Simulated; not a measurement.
## PbO (Litharge): what the settings do to the optical spectrum

How far do the settings move the optical read-outs of PbO (Litharge)? The cell comes from an older database entry, whose edges can differ from later determinations, mostly by under a per cent.

Method: DFT, PBE, plane-wave PAW, default files, scalar-relativistic, independent-particle optical response without local fields.

The database entry behind the starting cell differs from later determinations by our own check (an axis about 0.4 % long against later determinations), so it need not match the best structure at ambient conditions.

### 1. The starting structure

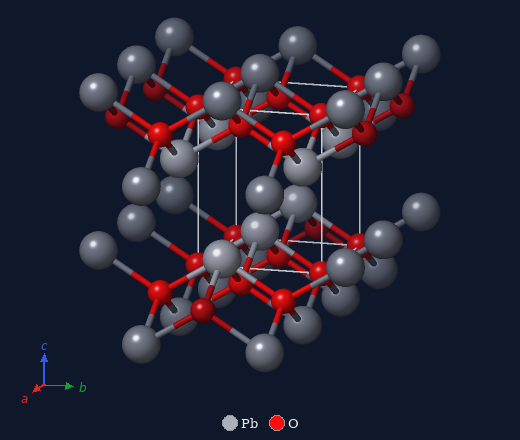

The starting structure, seen slightly off an axis (lead light grey, oxygen red). 2×1×1 cells are drawn. Some periodic images of atoms are drawn too.

### 2. Spectrum

The spectrum is a sum over vertical transitions between filled and empty bands at the fixed density, so many empty bands are needed.

File input.yaml:

```yaml
crystal:
  lattice:
    - [3.99, 0.0, 0.0]
    - [0.0, 3.99, 0.0]
    - [0.0, 0.0, 5.01]
  atoms:
    - { symbol: Pb, position: [0.5, 0.0, 0.76] }
    - { symbol: Pb, position: [0.0, 0.5, 0.24] }
    - { symbol: O, position: [0.5, 0.5, 0.0] }
    - { symbol: O, position: [0.0, 0.0, 0.0] }
kpoints:
  mp_grid: { grid: [6, 6, 5] }
scf:
  occupations: { method: fixed }
hamiltonian:
  xc: pbe
  pseudopotentials: { kind: paw }
output:
  optics:
    e_range: [0, 14]
    de: 0.05
    sigma: 0.1
    nscf_kmesh: { grid: [6, 6, 6] }
    bands: { spectra_wanted_up_to: 14 }
```

The run is started by

```sh
$ dft run input.yaml --threads 4 --pin off --max-ram 8192MiB --backend cpu --events-out ev --progress --plain --runs-dir out
```

Numbers of over 12 decimals in the logs are rounded to 6 here.

What it wrote:

```text
[...]
Crystal: 4 atoms, lattice volume = 79.760 Å³
Basis set: ecut = 420 eV, 1569 PW (Γ)
Bands: 24, of which v1, the nominal top of the filled ones, is band 20 counted from 1 (19 counted from 0)
[...]
Space group: P4/nmm (ITA 129), of the structure as read, at distance tolerance 4.3e-5 Å
k-points: 30 of 180
[...]
preconditioner: auto → Resta (q_TF=auto, 2.432 Å⁻¹)  ε∞=4.0  [insulator: Δε(μ)=1.148 eV  Ē_g=15.281 eV  n_scr=18 (ndim 8)  ℏωp=26.3 eV  f_vac=0.035  ε∞_Penn≈4.0]
[...]
SCF 1 converged in 9 iterations: F = -24947.070484 eV  dr2 = 7.83e-12
[...]
SCF converged after 9 iterations
Free energy (F): -24947.070484 eV
[...]
Fermi energy:    8.472503 eV
[...]
(head of the table of spectra)
# eps_inf(xx yy zz) = 7.389757 7.389757 6.740045
# eps_inf_bands = all
# eps_inf_summed_bands(xx yy zz) = 7.217122 7.217122 6.562977
# eps_inf_completed(xx yy zz) = 7.389757 7.389757 6.740045
# k_sum = mesh_cells
# eps2_relative_error = 0.0007
# eps_inf_relative_error = 0.0038
# f_sum_n_eff(xx yy zz) = 24.788444 24.788444 24.591502 of n_electrons = 40.000000
# f_sum_n_eff_momentum_only(xx yy zz) = 17.087515 17.087515 17.118263
# n_bands = 48
# n_bands_set_by = photon_energy
# valid_up_to_ev = 23.774411
# evaluated_top_ev = 44.450000
# all_electron_strengths = true
# band_completion = completed
# lanczos_steps = 9
# wanted_up_to_ev = 14.000000
# change_inside_cells = 0.0016 (estimated)
```

Wall time 35 s (4 threads of Intel Xeon at 2.50GHz (Skylake/Cascade Lake), shared host); peak memory 0.92 GiB; 2.2 min of CPU time.

This step gave:

- electronic dielectric constant ε∞, mean over x, y and z (by symmetry where fewer were run): 7.173
- absorption onset, first axis (α over 10⁴ cm⁻¹, or the direct gap if that lies higher): 2.142 eV
- main peak of Im epsilon, first axis: 3.761 eV
- photocurrent from vertical transitions in a film 500 nm thick on a perfect mirror (two passes), AM1.5G, no front reflection, all carriers collected: 11.33 mA/cm²
- least direct gap on the mesh: 2.110 eV
- bands summed: 48
- spectra valid up to: 23.77 eV
- program's estimate of the k-sum error in Im epsilon: 0.07 %
- electrons in the f-sum: 24.79

The Im ε has structure finer than the step of the table below, so its rows give means over 1 eV, whole bins alone (the curve runs from 0 to 14 eV). Peaks (eV: height): E ∥ x or y 3.8: 15.9; E ∥ z 4.5: 15.6, 7.1: 7.01.

Table of Im ε by photon energy; means over each step:

```
photon energy (eV)  E ∥ x or y  E ∥ z
                 1           0      0
                 2       0.259  0.131
                 3        3.92   3.52
                 4        13.3   10.0
                 5        7.48   8.24
                 6        5.82   4.96
                 7        4.77   5.59
                 8        2.51   2.48
                 9        2.55   1.62
                10        2.85   2.04
                11        1.62   2.47
                12       0.900   1.14
                13       0.870  0.911
```

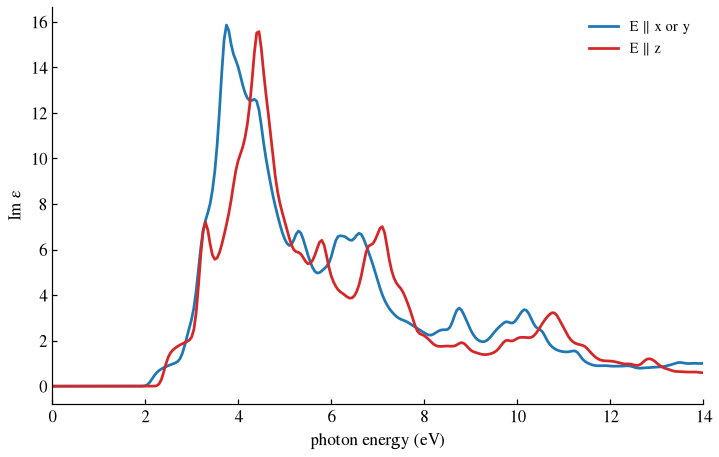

Im ε against photon energy.

### 3. Scissors of 0.4 eV

A scissors shift moves all empty bands up rigidly, as a cheap stand-in for the quasiparticle correction.

Edit input.yaml of step 2 so:

```diff
@@ -22,2 +22,3 @@
     sigma: 0.1
+    scissors: 0.4
     nscf_kmesh: { grid: [6, 6, 6] }
```

What it wrote:

```text
[...]
Crystal: 4 atoms, lattice volume = 79.760 Å³
Basis set: ecut = 420 eV, 1569 PW (Γ)
Bands: 24, of which v1, the nominal top of the filled ones, is band 20 counted from 1 (19 counted from 0)
[...]
k-points: 30 of 180
[...]
SCF 1 converged in 9 iterations: F = -24947.070484 eV  dr2 = 7.83e-12
[...]
SCF converged after 9 iterations
Free energy (F): -24947.070484 eV
[...]
Fermi energy:    8.472503 eV
[...]
(head of the table of spectra)
# eps_inf(xx yy zz) = 6.918437 6.918437 6.332784
# eps_inf_bands = all
# eps_inf_summed_bands(xx yy zz) = 6.739899 6.739899 6.149052
# eps_inf_completed(xx yy zz) = 6.918437 6.918437 6.332784
# k_sum = mesh_cells
# eps2_relative_error = 0.0007
# eps_inf_relative_error = 0.0038
# f_sum_n_eff(xx yy zz) = 24.128400 24.128400 23.961273 of n_electrons = 40.000000
# f_sum_n_eff_momentum_only(xx yy zz) = 16.786942 16.786942 16.799870
# n_bands = 47
# n_bands_set_by = photon_energy
# valid_up_to_ev = 24.017299
# evaluated_top_ev = 44.400000
# all_electron_strengths = true
# band_completion = completed
# lanczos_steps = 9
# wanted_up_to_ev = 14.000000
# change_inside_cells = 0.0017 (estimated)
```

Elapsed: 35 s, on 4 threads; peak memory 0.91 GiB.

This step gave:

| Quantity | Value |
| --- | --- |
| electronic dielectric constant ε∞, mean over x, y and z (by symmetry where fewer were run) | 6.723 |
| absorption onset, first axis (α over 10⁴ cm⁻¹, or the direct gap if that lies higher) | 2.526 eV |
| main peak of Im epsilon, first axis | 4.161 eV |
| photocurrent from vertical transitions in a film 500 nm thick on a perfect mirror (two passes), AM1.5G, no front reflection, all carriers collected | 5.649 mA/cm² |
| least direct gap on the mesh | 2.510 eV |
| bands summed | 47 |
| spectra valid up to | 24.02 eV |
| electrons in the f-sum | 24.13 |

The runs together, line E ∥ x or y. The Im ε, E ∥ x or y by photon energy; read off at these points:

```
photon energy (eV)  base run  scissors of 0.4 eV
               1.0         0                   0
               2.0    0.0166                   0
               3.0      2.93               0.980
               3.8      15.6                8.02
               4.0      14.0                12.1
               4.2      12.7                15.6
               5.0      6.48                10.0
               6.0      5.66                5.22
               6.6      6.72                6.61
               7.0      4.64                6.72
               8.0      2.35                2.86
               9.0      2.47                2.79
              10.0      2.98                2.58
              10.2      3.33                2.82
              11.0      1.51                2.18
              12.0     0.882               0.944
              13.0     0.841               0.793
              14.0      1.01                1.01
```

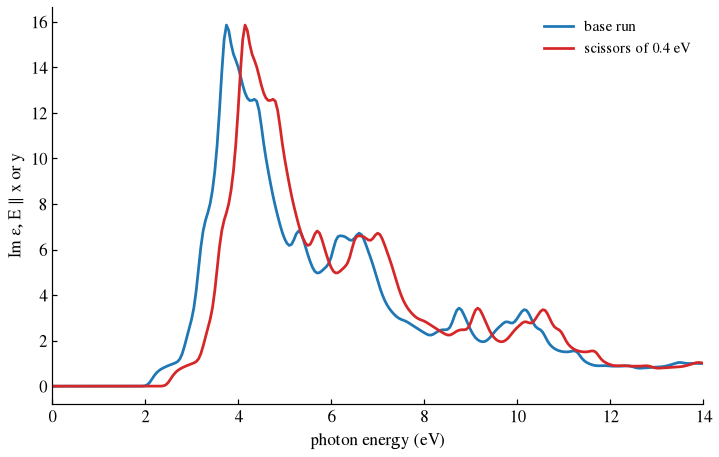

Im ε, E ∥ x or y, plotted against photon energy.

ε∞ goes from 7.17 to 6.72, the least direct gap goes from 2.11 to 2.51 eV, the onset goes from 2.14 to 2.53 eV and the main peak goes from 3.76 to 4.16 eV, at about the same cost.

### 4. Scissors of 0.8 eV

Edit input.yaml of step 3 so:

```diff
@@ -22,3 +22,3 @@
     sigma: 0.1
-    scissors: 0.4
+    scissors: 0.8
     nscf_kmesh: { grid: [6, 6, 6] }
```

What it wrote:

```text
[...]
Crystal: 4 atoms, lattice volume = 79.760 Å³
Basis set: ecut = 420 eV, 1569 PW (Γ)
Bands: 24, of which v1, the nominal top of the filled ones, is band 20 counted from 1 (19 counted from 0)
[...]
k-points: 30 of 180
[...]
SCF 1 converged in 9 iterations: F = -24947.070484 eV  dr2 = 7.83e-12
[...]
SCF converged after 9 iterations
Free energy (F): -24947.070484 eV
[...]
Fermi energy:    8.472503 eV
[...]
(head of the table of spectra)
# eps_inf(xx yy zz) = 6.521244 6.521244 5.987668
# eps_inf_bands = all
# eps_inf_summed_bands(xx yy zz) = 6.337065 6.337065 5.797316
# eps_inf_completed(xx yy zz) = 6.521244 6.521244 5.987668
# k_sum = mesh_cells
# eps2_relative_error = 0.0007
# eps_inf_relative_error = 0.0038
# f_sum_n_eff(xx yy zz) = 23.519668 23.519668 23.303404 of n_electrons = 40.000000
# f_sum_n_eff_momentum_only(xx yy zz) = 16.505881 16.505881 16.484124
# n_bands = 46
# n_bands_set_by = photon_energy
# valid_up_to_ev = 23.795010
# evaluated_top_ev = 44.400000
# all_electron_strengths = true
# band_completion = completed
# lanczos_steps = 9
# wanted_up_to_ev = 14.000000
# change_inside_cells = 0.0014 (estimated)
```

Elapsed: 33 s, on 4 threads; peak memory 0.89 GiB.

Numbers from this step:

| Item | Value |
| --- | --- |
| electronic dielectric constant ε∞, mean over x, y and z (by symmetry where fewer were run) | 6.343 |
| absorption onset, first axis (α over 10⁴ cm⁻¹, or the direct gap if that lies higher) | 2.915 eV |
| main peak of Im epsilon, first axis | 4.561 eV |
| photocurrent from vertical transitions in a film 500 nm thick on a perfect mirror (two passes), AM1.5G, no front reflection, all carriers collected | 2.231 mA/cm² |
| least direct gap on the mesh | 2.910 eV |
| bands summed | 46 |
| spectra valid up to | 23.80 eV |
| electrons in the f-sum | 23.52 |

The runs together, line E ∥ x or y. Im ε, E ∥ x or y against photon energy; read off at these points:

```
photon energy (eV)  base run  scissors of 0.8 eV
               1.0         0                   0
               2.0    0.0166                   0
               3.0      2.93               0.466
               3.8      15.6                2.93
               4.0      14.0                6.11
               4.6      10.0                15.6
               5.0      6.48                12.7
               6.0      5.66                6.43
               6.6      6.72                5.06
               7.0      4.64                6.61
               8.0      2.35                3.58
               9.0      2.47                2.28
              10.0      2.98                1.98
              10.2      3.33                2.11
              11.0      1.51                3.33
              12.0     0.882                1.55
              13.0     0.841               0.878
              14.0      1.01               0.886
```

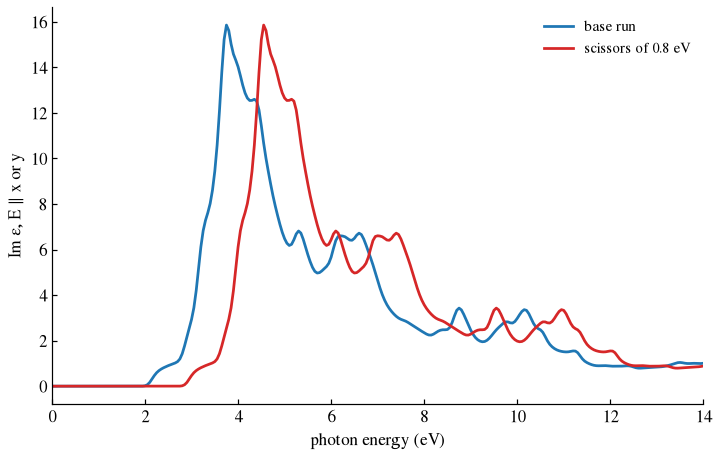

Im ε, E ∥ x or y, plotted against photon energy.

ε∞ goes from 7.17 to 6.34, the least direct gap goes from 2.11 to 2.91 eV, the onset goes from 2.14 to 2.91 eV and the main peak goes from 3.76 to 4.56 eV, at about the same cost.

### 5. Scissors of 1.2 eV

The gap is opened by hand; the transitions move up and the static response falls.

Edit input.yaml of step 4 so:

```diff
@@ -22,3 +22,3 @@
     sigma: 0.1
-    scissors: 0.8
+    scissors: 1.2
     nscf_kmesh: { grid: [6, 6, 6] }
```

What it wrote:

```text
[...]
Crystal: 4 atoms, lattice volume = 79.760 Å³
Basis set: ecut = 420 eV, 1569 PW (Γ)
Bands: 24, of which v1, the nominal top of the filled ones, is band 20 counted from 1 (19 counted from 0)
[...]
k-points: 30 of 180
[...]
SCF 1 converged in 9 iterations: F = -24947.070484 eV  dr2 = 7.83e-12
[...]
SCF converged after 9 iterations
Free energy (F): -24947.070484 eV
[...]
Fermi energy:    8.472503 eV
[...]
(head of the table of spectra)
# eps_inf(xx yy zz) = 6.181029 6.181029 5.689733
# eps_inf_bands = all
# eps_inf_summed_bands(xx yy zz) = 5.991431 5.991431 5.492717
# eps_inf_completed(xx yy zz) = 6.181029 6.181029 5.689733
# k_sum = mesh_cells
# eps2_relative_error = 0.0008
# eps_inf_relative_error = 0.0038
# f_sum_n_eff(xx yy zz) = 22.964130 22.964130 22.592579 of n_electrons = 40.000000
# f_sum_n_eff_momentum_only(xx yy zz) = 16.242383 16.242383 16.149637
# n_bands = 45
# n_bands_set_by = photon_energy
# valid_up_to_ev = 23.961027
# evaluated_top_ev = 44.300000
# all_electron_strengths = true
# band_completion = completed
# lanczos_steps = 9
# wanted_up_to_ev = 14.000000
# change_inside_cells = 0.0012 (estimated)
```

Wall time 34 s (4 threads); peak memory 0.88 GiB.

This step gave:

| Item | Value |
| --- | --- |
| electronic dielectric constant ε∞, mean over x, y and z (by symmetry where fewer were run) | 6.017 |
| absorption onset, first axis (α over 10⁴ cm⁻¹, or the direct gap if that lies higher) | 3.310 eV |
| main peak of Im epsilon, first axis | 4.961 eV |
| photocurrent from vertical transitions in a film 500 nm thick on a perfect mirror (two passes), AM1.5G, no front reflection, all carriers collected | 0.7555 mA/cm² |
| least direct gap on the mesh | 3.310 eV |
| bands summed | 45 |
| spectra valid up to | 23.96 eV |
| program's estimate of the k-sum error in Im epsilon | 0.08 % |
| electrons in the f-sum | 22.96 |

The runs together, line E ∥ x or y. Im ε, E ∥ x or y against photon energy; read off at these points:

```
photon energy (eV)  base run  scissors of 1.2 eV
              1.50         0                   0
              2.00    0.0166                   0
              2.50     0.902                   0
              3.00      2.93                   0
              3.50      9.44               0.684
              3.75      15.9               0.942
              4.00      14.0                1.43
              4.50      11.4                7.29
              5.00      6.48                15.6
              5.50      5.77                12.6
              6.00      5.66                7.91
              6.50      6.49                6.82
              6.60      6.72                6.46
              7.00      4.64                5.06
              7.50      2.94                6.56
              8.00      2.35                5.92
              8.50      2.49                3.28
              9.00      2.47                2.60
              9.50      2.35                2.41
             10.00      2.98                3.35
             10.15      3.36                2.69
             10.50      2.47                1.96
             11.00      1.51                2.82
             11.50      1.03                2.97
             12.00     0.882                1.65
             12.50     0.841                1.47
             13.00     0.841               0.899
             13.50      1.04               0.887
             14.00      1.01               0.818
```

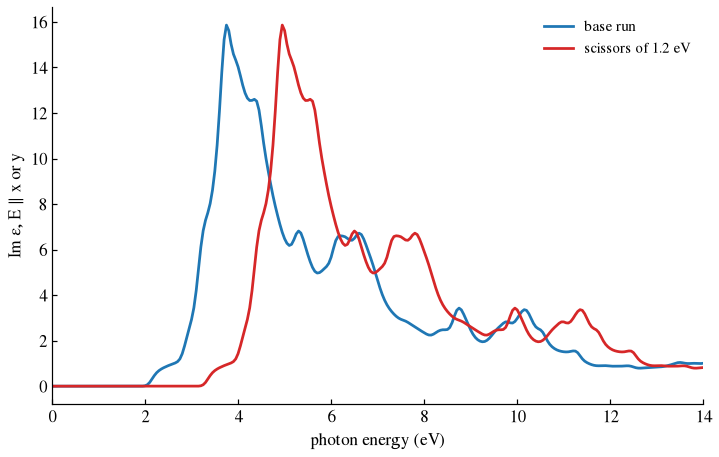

Im ε, E ∥ x or y, plotted against photon energy.

ε∞ goes from 7.17 to 6.02, the least direct gap goes from 2.11 to 3.31 eV, the onset goes from 2.14 to 3.31 eV and the main peak goes from 3.76 to 4.96 eV, at about the same cost.

### 6. Scissors of 1.6 eV

Edit input.yaml of step 5 so:

```diff
@@ -22,3 +22,3 @@
     sigma: 0.1
-    scissors: 1.2
+    scissors: 1.6
     nscf_kmesh: { grid: [6, 6, 6] }
```

What it wrote:

```text
[...]
Crystal: 4 atoms, lattice volume = 79.760 Å³
Basis set: ecut = 420 eV, 1569 PW (Γ)
Bands: 24, of which v1, the nominal top of the filled ones, is band 20 counted from 1 (19 counted from 0)
[...]
k-points: 30 of 180
[...]
SCF 1 converged in 9 iterations: F = -24947.070484 eV  dr2 = 7.83e-12
[...]
SCF converged after 9 iterations
Free energy (F): -24947.070484 eV
[...]
Fermi energy:    8.472503 eV
[...]
(head of the table of spectra)
# eps_inf(xx yy zz) = 5.885102 5.885102 5.430902
# eps_inf_bands = all
# eps_inf_summed_bands(xx yy zz) = 5.689826 5.689826 5.226614
# eps_inf_completed(xx yy zz) = 5.885102 5.885102 5.430902
# k_sum = mesh_cells
# eps2_relative_error = 0.0007
# eps_inf_relative_error = 0.0038
# f_sum_n_eff(xx yy zz) = 22.363781 22.363781 21.970872 of n_electrons = 40.000000
# f_sum_n_eff_momentum_only(xx yy zz) = 15.964522 15.964522 15.846153
# n_bands = 44
# n_bands_set_by = photon_energy
# valid_up_to_ev = 22.503114
# evaluated_top_ev = 44.600000
# all_electron_strengths = true
# band_completion = completed
# lanczos_steps = 9
# wanted_up_to_ev = 14.000000
# change_inside_cells = 0.0014 (estimated)
```

It took 34 s on 4 threads; peak memory 0.9 GiB.

Numbers from this step:

- electronic dielectric constant ε∞, mean over x, y and z (by symmetry where fewer were run): 5.734
- absorption onset, first axis (α over 10⁴ cm⁻¹, or the direct gap if that lies higher): 3.710 eV
- main peak of Im epsilon, first axis: 5.361 eV
- photocurrent from vertical transitions in a film 500 nm thick on a perfect mirror (two passes), AM1.5G, no front reflection, all carriers collected: 0.1570 mA/cm²
- least direct gap on the mesh: 3.710 eV
- bands summed: 44
- spectra valid up to: 22.50 eV
- program's estimate of the k-sum error in Im epsilon: 0.07 %
- electrons in the f-sum: 22.36

The runs together, line E ∥ x or y. The Im ε, E ∥ x or y by photon energy; read off at these points:

```
photon energy (eV)  base run  scissors of 1.6 eV
               1.0         0                   0
               2.0    0.0166                   0
               3.0      2.93                   0
               3.8      15.6               0.466
               4.0      14.0               0.810
               5.0      6.48                8.02
               5.4      6.46                15.6
               6.0      5.66                12.5
               6.6      6.72                6.48
               7.0      4.64                6.46
               8.0      2.35                6.42
               9.0      2.47                3.07
              10.0      2.98                2.48
              10.2      3.33                2.79
              11.0      1.51                2.11
              12.0     0.882                2.60
              13.0     0.841                1.20
              14.0      1.01               0.892
```

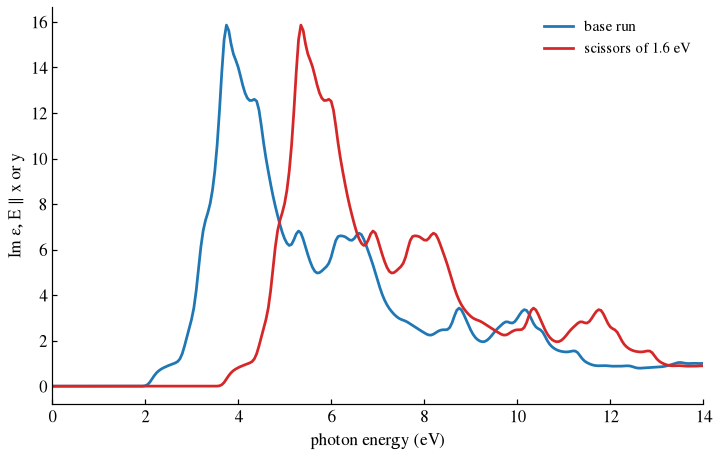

Im ε, E ∥ x or y, plotted against photon energy.

ε∞ goes from 7.17 to 5.73, the least direct gap goes from 2.11 to 3.71 eV, the onset goes from 2.14 to 3.71 eV and the main peak goes from 3.76 to 5.36 eV, at about the same cost.

[end of part 1 of 2]

[Logs are printed without paths, hosts, clocks, repeated set-up lines and the standing remarks that a program may print on its own settings, such as how far it seeks lower states.]

[Hosts, paths, dates, database ids (printed as entryN), source tags and the programs' standing remarks are cut or masked in the printed files.]
